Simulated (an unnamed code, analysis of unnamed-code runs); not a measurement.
## monolayer InSe with Ti_In

We look for the structure, spin, formation energy and gap states of neutral Ti_In in monolayer InSe. Model: a cell of 32 host atoms with 1 In taken out and 1 Ti put in.

Program: the unnamed code. Level of theory: plane-wave PAW DFT, LDA and PBEsol; supercells relaxed in a periodic cell with vacuum, the primitive cell and the final single points with the Coulomb interaction cut along the normal. Results are calculated unless marked as measured.

### Step 1. Starting point

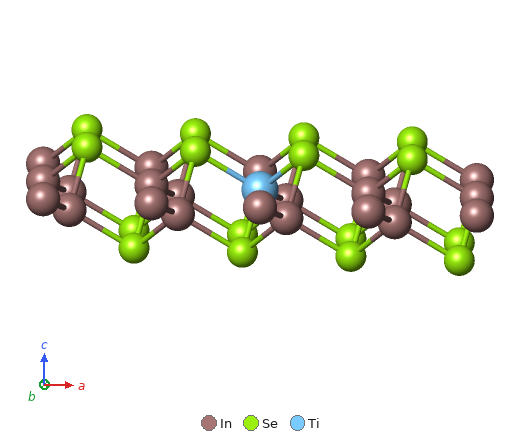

The cell as given, nearly edge on (indium brown, selenium green, titanium blue). Bonds to atoms that aren't drawn are left out. Some periodic images of atoms are drawn too.

The cell holds 32 atoms: 15 In, 16 Se and 1 Ti. Cell: a = 15.864 Å, b = 11.653 Å, c = 34.000 Å, α = 90.0°, β = 90.0°, γ = 109.9°. It derives from InSe (InSe monolayer (from C2/m)), repeated 4×2×1. Vacuum lies along c. Nearest the centre at fractional (0.499, 0.496, 0.509): Ti21 at 0.00 Å, Se11 at 2.62 Å, Se19 at 2.62 Å, Se12 at 2.67 Å, In22 at 2.73 Å, In10 at 3.51 Å, In18 at 3.51 Å, In13 at 3.97 Å.

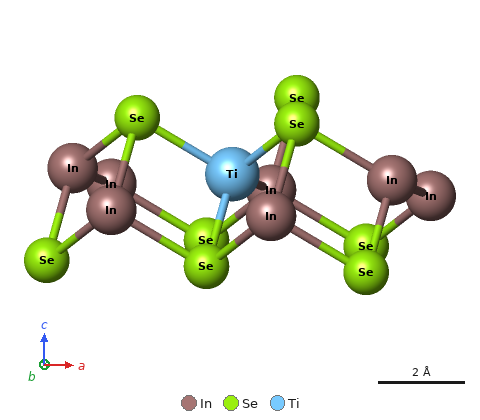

The atoms within 5 Å of the centre.

Structure file:

```xyz
32
Lattice="15.8636 0.0000 0.0000 -3.9659 10.9574 0.0000 0.0000 0.0000 34.0000" Properties=species:S:1:pos:R:3
In    0.0000   -0.0485   17.3159
In    0.0000    2.6055   16.6841
Se    0.0000    4.3818   18.6730
Se    1.9830    3.6540   15.3270
In   -1.9830    5.4303   17.3159
In   -1.9830    8.0842   16.6841
Se   -1.9830    9.8605   18.6730
Se    0.0000    9.1327   15.3270
In    3.9659   -0.0485   17.3159
In    3.9659    2.6055   16.6841
Se    3.9659    4.3818   18.6730
Se    5.9489    3.6540   15.3270
In    1.9830    5.4303   17.3159
In    1.9830    8.0842   16.6841
Se    1.9830    9.8605   18.6730
Se    3.9659    9.1327   15.3270
In    7.9318   -0.0485   17.3159
In    7.9318    2.6055   16.6841
Se    7.9318    4.3818   18.6730
Se    9.9148    3.6540   15.3270
Ti    5.9489    5.4303   17.3159
In    5.9489    8.0842   16.6841
Se    5.9489    9.8605   18.6730
Se    7.9318    9.1327   15.3270
In   11.8977   -0.0485   17.3159
In   11.8977    2.6055   16.6841
Se   11.8977    4.3818   18.6730
Se   13.8807    3.6540   15.3270
In    9.9148    5.4303   17.3159
In    9.9148    8.0842   16.6841
Se    9.9148    9.8605   18.6730
Se   11.8977    9.1327   15.3270
```

The cell's shortest repeat is 11.7 Å.

### Step 2. The perfect sheet

One layer is cut from the bulk crystal and relaxed, atoms and in-plane cell, with the Coulomb interaction cut along the normal so that the layer doesn't feel its images.

The input, cell/input.yaml:

```yaml
crystal:
  lattice:
    - [4.11, 0.0, 0.0]
    - [-2.055, 5.867903, 0.0]
    - [0.0, 0.0, 27.095735]
  atoms:
    - { symbol: In, position: [0.0, 0.0, 0.5007978] }
    - { symbol: In, position: [0.2333629, 0.4667257, 0.4992022] }
    - { symbol: Se, position: [0.4078914, 0.8157828, 0.5571259] }
    - { symbol: Se, position: [0.8254715, 0.6509429, 0.4428741] }
  periodic: [true, true, false]
basis:
  ecutwfc: 420
  xc_grid: 2
hamiltonian:
  xc: lda
kpoints:
  mp_grid: { grid: [9, 9, 1] }
scf:
  occupations: { method: fermi_dirac, width: 0.02 }
  max_iter: 80
relax:
  f_tol: 0.005
  max_steps: 60
  cell: {}
output:
  forces: true
checkpoint:
  write: "../cell.run"
  compress: false
  write_wavefunctions: false
  write_every: 100000
```

The run is started by

```console
$ dft run input.yaml --threads 4 --pin off --max-ram 10362MiB --backend cpu --events-out ev --progress --plain --runs-dir out
```

Numbers of over 12 decimals in the logs are rounded to 6 here.

Log:

```text
[... repeated set-up lines and file paths are left out, and long positions are rounded to six places ...]
Warning: crystal.periodic: the lattice vector that does not repeat stood 0.000° off the slab's normal, 27.096 Å along it as the deck builds it. [...]
crystal.periodic: the lattice vector that does not repeat stood 0.000° off the slab's normal, 27.096 Å along it as the deck builds it. [...]
Engine: dft, aarch64-unknown-linux-gnu
Pseudopotentials: kind: paw
Pseudopotential: In, paw, valence charge 13, recommended cutoff 420 eV (normal), In.paw
Pseudopotential: Se, paw, valence charge 16, recommended cutoff 420 eV (normal), Se.paw
Functional definition: SPW92
  exchange = slater_x
  correlation = pw_c
Crystal: 4 atoms, lattice volume = 723.307 Å³
Basis set: ecut = 420 eV, 14105 PW (Γ), exchange–correlation on 60×90×432 points (8 copies of the dense FFT grid, shifted against one another)
Bands: 35, of which v1, the nominal top of the filled ones, is band 29 counted from 1 (28 counted from 0)
Symmetry: 4 space group operations
Space group: C2/m (ITA 12), of the structure as read, at distance tolerance 9.0e-5 Å
k-points: 25 of 81
Non-local potential: In, projectors of the file, l = 0: 2, l = 1: 2, l = 2: 2, l = 3: 2
Non-local potential: Se, projectors of the file, l = 0: 2, l = 1: 2, l = 2: 3, l = 3: 1
PAW form: soft (Blöchl's): semilocal exchange-correlation on the pseudo side does not see the compensation charge
PAW frozen core: In, regenerated for the run's functional, and the local potential with it (the file was generated under x = pbe(κ = 0.804, μ = 0.219515), c = pbe(β = 0.066725))
PAW frozen core: Se, regenerated for the run's functional, and the local potential with it (the file was generated under x = pbe(κ = 0.804, μ = 0.219515), c = pbe(β = 0.066725))
PAW one-centre angular grid: In, 590 points (default); XC on 64 Gauss nodes
PAW one-centre angular grid: Se, 590 points (default); XC on 64 Gauss nodes
Initial density: superposition of atomic densities (neutral atoms: chi_scale 0, normalization atom), corrected by the library's trained network
Initial wavefunctions: pseudopotential atomic-orbital guess
Functional: x = slater, c = lda
SCF iter   1: F=—  HF=-21681.860987 eV  |F-HF|=—  |Δ(HF+E_count)|=         —  Δρ=2.54e-3  dr2=4.43e-2  ethr=1.77e-3  ⟨swp⟩=15.0  Hψ=5450  notcnv=0  defer=1
preconditioner: auto → Resta (q_TF=auto, 1.792 Å⁻¹)  ε∞=1.4  [insulator: Δε(μ)=1.640 eV  Ē_g=13.446 eV  σ=0.020 eV  W_gap=1.00  n_scr=70 (ndim 8)  ℏωp=8.5 eV  f_vac=0.800  D(μ)=0.00/eV (n_scr^D=0)  ε∞_Penn≈1.4  vacuum switching on, ρ_ref=1.3e-2 e/Å³]
SCF iter   2: F=—  HF=-21681.848763 eV  |F-HF|=—  |Δ(HF+E_count)|=   1.22e-2  Δρ=9.99e-4  dr2=4.98e-3  ethr=7.64e-5  ⟨swp⟩=3.6  Hψ=1880  notcnv=0  defer=34
[...]
relax step   5: F+E_penalty+E_count = -21682.24739279 eV  Δ(F+E_penalty+E_count) = -5.474e-3 eV  max|allowed force component| = 4.196e-2 eV/Å  Δτ_max = 0.0253 Å  P = -0.049 N/m  Ω = 650.705 Å³  energy of the carried Pulay correction = +2.002e-3 eV  fix = [c, alpha, beta]  reactions: c +0.000 N/m; alpha -0.000 N/m/rad  (6 SCF iters, dr2 threshold 4.00e-7 eV, accepted)
[...]
relax step   8: F+E_penalty+E_count = -21682.24669840 eV  Δ(F+E_penalty+E_count) = +1.764e-3 eV  max|allowed force component| = 2.437e-3 eV/Å  Δτ_max = 0.0000 Å  P = +0.004 N/m  Ω = 651.657 Å³  fix = [c, alpha, beta]  reactions: c +0.000 N/m; alpha +0.000 N/m/rad  stress off target by 6.55e-3 N/m on what of the cell is left free  SCF on the basis re-selected at this cell (its energy is not comparable with the rows above)  (6 SCF iters)
basis re-selected at this cell: Δ(F+E_penalty+E_count) = +1.764e-3 eV, ΔP = -0.003 N/m vs the last step (what re-selecting the basis moved, of the pressure what is left beyond the Pulay correction that the steps carried, after the strain that the cell walked [...]
SCF converged after 6 iterations
Free energy (F): -21682.246698 eV
Harris-Foulkes:  -21682.246698 eV  (|F-HF|=7.64e-11)
Internal energy: -21682.246698 eV  (E = F + TS)
E sigma→0 (E₀):  -21682.246698 eV
Fermi energy:    -4.768975 eV
--- Per-component energies (eV) ---
  E_band       = -1634.964605
  E_kinetic    = 726.509035
  E_local      = -91989.752245  (includes V_loc(G=0)·N_el)
  E_nonlocal   = -437.906768
  E_hartree    = 45322.197372
  E_xc         = -633.549815
  E_vxc        = -398.270152  (∫ρ·V_xc dr)
  E_paw        = -11684.992189  (= ΣΔE_a)
  E_vpaw       = -179.938199  (= ΣTr[D̂ρ^β])
  E_aug_tail   = -0.001168  (compensation charges beyond the density's cutoff)
  E_ewald      = 37010.245282
  E_core_change = 5.003797  (= ΣΔE_core)
  E_smearing   = -0.000000  (= −TS)
  E_closure    = 0.000000  (closes the sum)
  Σ components = -21682.246698   (vs F -21682.246698, Δ=0.00e0)
--- Forces (eV/Å), atoms counted from 1 ---
  atom   1  In     0.00000000     0.00243730     0.00036552
  atom   2  In    -0.00000000    -0.00243730    -0.00036552
  atom   3  Se    -0.00000000     0.00006606     0.00007689
  atom   4  Se     0.00000000    -0.00006606    -0.00007689
  max |Σ_I F_I| component: 0.00e0 eV/Å
--- 2D stress c σ (N/m, compression-positive) ---
        0.002262      -0.000000       0.000000
       -0.000000       0.006546       0.000000
        0.000000       0.000000       0.000000
  P = ½ c Tr σ = 0.0044 N/m
--- Relaxed structure (7 steps of the walk, 7 accepted, 1 SCFs on fresh bases) ---
  F+E_penalty+E_count = -21682.24669840 eV   max|allowed force component| = 2.437e-3 eV/Å   (the final SCF, on the basis selected at the relaxed cell)
  cell:  # Å, volume = 651.6575 Å³
    - [3.965908, 0.0, 0]
    - [-1.982954, 5.478718, 0]
    - [0, 0, 29.991472992146]
  atoms:
    - { symbol: In, position: [-0.004423, -0.008846, 0.462257] }
    - { symbol: In, position: [0.237786, 0.475572, 0.441191] }
    - { symbol: Se, position: [0.399894, 0.799789, 0.507505] }
    - { symbol: Se, position: [0.833469, 0.666937, 0.395943] }
```

Wall time 75 s (4 threads of Arm Neoverse V1, shared host); peak memory 1.3 GiB; 4.9 min of CPU time.

The in-plane vectors went from 4.110 and 6.217 Å, as in the bulk, to 3.966 and 5.827 Å; the layer is 3.35 Å thick between its outer atoms.

### Step 3. Does the sheet stay flat and symmetric?

The defect-free supercell is relaxed from atoms displaced by 0.08 Å at random. A buckling or a charge-density wave of the sheet itself would otherwise be counted to the defect.

The input, pristine.relax/input.yaml:

```yaml
crystal:
  lattice:
    - [15.8636315738, 0.0, 0.0]
    - [-3.9659078934, 10.9574364305, 0.0]
    - [0.0, 0.0, 15.0]
  atoms:
    - { symbol: In, position: [-0.0011057645, -0.0044230831, 0.5210600765] }
    - { symbol: In, position: [0.0594464895, 0.2377859331, 0.4789399235] }
    - { symbol: Se, position: [0.0999735874, 0.3998943246, 0.6115302845] }
    - { symbol: Se, position: [0.2083671376, 0.3334685254, 0.3884697155] }
[... 22 atom lines left out ...]
    - { symbol: Se, position: [0.8499735874, 0.3998943246, 0.6115302845] }
    - { symbol: Se, position: [0.9583671376, 0.3334685254, 0.3884697155] }
    - { symbol: In, position: [0.7488942355, 0.4955769169, 0.5210600765] }
    - { symbol: In, position: [0.8094464895, 0.7377859331, 0.4789399235] }
    - { symbol: Se, position: [0.8499735874, 0.8998943246, 0.6115302845] }
    - { symbol: Se, position: [0.9583671376, 0.8334685254, 0.3884697155] }
basis:
  ecutwfc: 420
  xc_grid: 2
hamiltonian:
  xc: lda
kpoints:
  mp_grid: { grid: [1, 2, 1] }
scf:
  occupations: { method: fermi_dirac, width: 0.01 }
  max_iter: 80
output:
  forces: true
relax:
  f_tol: 0.015
  max_steps: 100
  random_displacement: { amplitude: 0.08, seed: 6762 }
```

Log:

```text
[...]
Crystal: 32 atoms, lattice volume = 2607.371 Å³
Basis set: ecut = 420 eV, 50961 PW (Γ), exchange–correlation on 216×160×216 points (8 copies of the dense FFT grid, shifted against one another)
Bands: 279, of which v1, the nominal top of the filled ones, is band 232 counted from 1 (231 counted from 0)
Symmetry: 1 space group operations
k-points: 2
[...]
SCF iter   1: F=—  HF=-173456.982165 eV  |F-HF|=—  |Δ(HF+E_count)|=         —  Δρ=3.86e-3  dr2=2.62e-1  ethr=1.77e-3  ⟨swp⟩=7.0  Hψ=2313  notcnv=0  defer=6
[...]
SCF iter   7: F=-173456.907380 eV  HF=-173456.907382 eV  |F-HF|=2.01e-6  |Δ(HF+E_count)|=   3.24e-6  Δρ=7.56e-6  dr2=3.43e-6  ethr=1.21e-9  ⟨swp⟩=4.0  Hψ=1796  notcnv=0
SCF 1 converged in 7 iterations: F = -173456.907380 eV  dr2 = 3.43e-6
[...]
- { symbol: In, position: [0.058205, 0.736977, 0.478326] }
    - { symbol: Se, position: [0.098805, 0.899144, 0.610650] }
    - { symbol: Se, position: [0.207130, 0.832615, 0.387827] }
    - { symbol: In, position: [0.247658, -0.005132, 0.520105] }
    - { symbol: In, position: [0.308208, 0.237094, 0.478282] }
    - { symbol: Se, position: [0.348678, 0.398963, 0.610841] }
    - { symbol: Se, position: [0.457294, 0.332814, 0.388089] }
    - { symbol: In, position: [0.247702, 0.494934, 0.520498] }
    - { symbol: In, position: [0.308236, 0.737070, 0.478398] }
    - { symbol: Se, position: [0.348681, 0.899233, 0.610718] }
    - { symbol: Se, position: [0.457228, 0.832759, 0.388061] }
[...]
- { symbol: In, position: [0.747675, -0.005090, 0.520594] }
    - { symbol: In, position: [0.808188, 0.237143, 0.478782] }
    - { symbol: Se, position: [0.848827, 0.399282, 0.611132] }
    - { symbol: Se, position: [0.957028, 0.332688, 0.388178] }
    - { symbol: In, position: [0.747671, 0.494961, 0.520810] }
    - { symbol: In, position: [0.808208, 0.737086, 0.478719] }
    - { symbol: Se, position: [0.848964, 0.899428, 0.610912] }
    - { symbol: Se, position: [0.957001, 0.832572, 0.387970] }
[key lines of the parts left out:]
SCF converged after 6 iterations
Free energy (F): -173457.709300 eV
Fermi energy:    -0.381430 eV
```

Wall time 2.1 min (4 threads); peak memory 6.1 GiB; 8.3 min of CPU time.

At a 1×2×1 Γ-centred mesh the symmetric supercell lies within 9 meV an atom of the primitive cell's dense mesh.

It returns to the energy of the symmetric cell, so the symmetric sheet is kept as the host.

### Step 4. Band edges against the vacuum level

With the interaction cut along the normal, the potential far from the sheet is the zero of energy, so band edges and defect states of different cells share one scale, as long as a cell has no dipole along the normal.

The input, host/input.yaml:

```yaml
crystal:
  lattice:
    - [3.9659078934, 0.0, 0.0]
    - [-1.9829539467, 5.4787182152, 0.0]
    - [0.0, 0.0, 34.0]
  atoms:
    - { symbol: In, position: [-0.0044230581, -0.0088461663, 0.5092912102] }
    - { symbol: In, position: [0.2377859581, 0.4755718663, 0.4907087898] }
    - { symbol: Se, position: [0.3998943496, 0.7997886491, 0.5492045373] }
    - { symbol: Se, position: [0.8334685504, 0.6669370509, 0.4507954627] }
  periodic: [true, true, false]
basis:
  ecutwfc: 420
  xc_grid: 2
hamiltonian:
  xc: lda
kpoints:
  mp_grid: { grid: [4, 4, 1] }
  band_path: { path: [VBM, CBM], npoints: 1 }
scf:
  occupations: { method: fixed }
  max_iter: 80
output:
  forces: true
  eigenvalues: true
  write_potential: true
  volumetric_format: npy
```

Log:

```text
[...]
Crystal: 4 atoms, lattice volume = 738.755 Å³
Basis set: ecut = 420 eV, 14493 PW (Γ), exchange–correlation on 54×80×480 points (8 copies of the dense FFT grid, shifted against one another)
Bands: 35, of which v1, the nominal top of the filled ones, is band 29 counted from 1 (28 counted from 0)
Symmetry: 4 space group operations
[...]
k-points: 7 of 16
[...]
SCF iter   1: F=—  HF=-21682.223184 eV  |F-HF|=—  |Δ(HF+E_count)|=         —  Δρ=2.49e-3  dr2=2.93e-2  ethr=1.77e-3  ⟨swp⟩=7.0  Hψ=997  notcnv=0  defer=28
[...]
SCF iter   7: F=-21682.213628 eV  HF=-21682.213628 eV  |F-HF|=5.99e-9  |Δ(HF+E_count)|=   1.41e-7  Δρ=1.41e-6  dr2=1.55e-8  ethr=1.72e-10  ⟨swp⟩=34.9  Hψ=2882  notcnv=0
SCF 1 converged in 7 iterations: F = -21682.213628 eV  dr2 = 1.55e-8
[...]
NSCF: frozen V_eff on 13 k-points
[...]
SCF converged after 7 iterations
Free energy (F): -21682.213628 eV
[...]
Internal energy: -21682.213628 eV  (E = F + TS)
E sigma→0 (E₀):  -21682.213628 eV
Fermi energy:    -5.589686 eV
[...]
--- Forces (eV/Å), atoms counted from 1 ---
  atom   1  In     0.00000000    -0.00191423    -0.00735470
  atom   2  In     0.00000000     0.00191423     0.00735470
  atom   3  Se     0.00000000    -0.00677432    -0.01291028
  atom   4  Se     0.00000000     0.00677432     0.01291028
  max |Σ_I F_I| component: 0.00e0 eV/Å
--- Band table (eV; the first three rows and the last of 7) ---
[...]
[... further k-points left out ...]
  ° read free of the cell's end (the report's vacuum.weakly_bound_levels)
```

The job ended after 11 s (4 threads; peak memory 1.1 GiB; 42 s of CPU time).

Reading the cycles: dr2 is the Hartree energy of the density residual (eV), the measure of convergence; HF is the Harris–Foulkes estimate of the energy, which meets the free energy F at convergence.

The band edges were searched for over the zone, on the density of this mesh. The valence top lies 5.59 eV and the conduction bottom 3.94 eV below the vacuum level: a gap of 1.65 eV.

[end of part 1 of 3]

[Logs are printed without paths, hosts, clocks, repeated set-up lines and the standing remarks that a program may print on its own settings, such as how far it seeks lower states.]

[Hosts, paths, dates, database ids (printed as entryN), source tags and the programs' standing remarks are cut or masked in the printed files.]

[Maps of the electrostatic potential energy from the unnamed code leave out the sawtooth potential of an applied field or a dipole correction, so their vacuum need not be flat.]
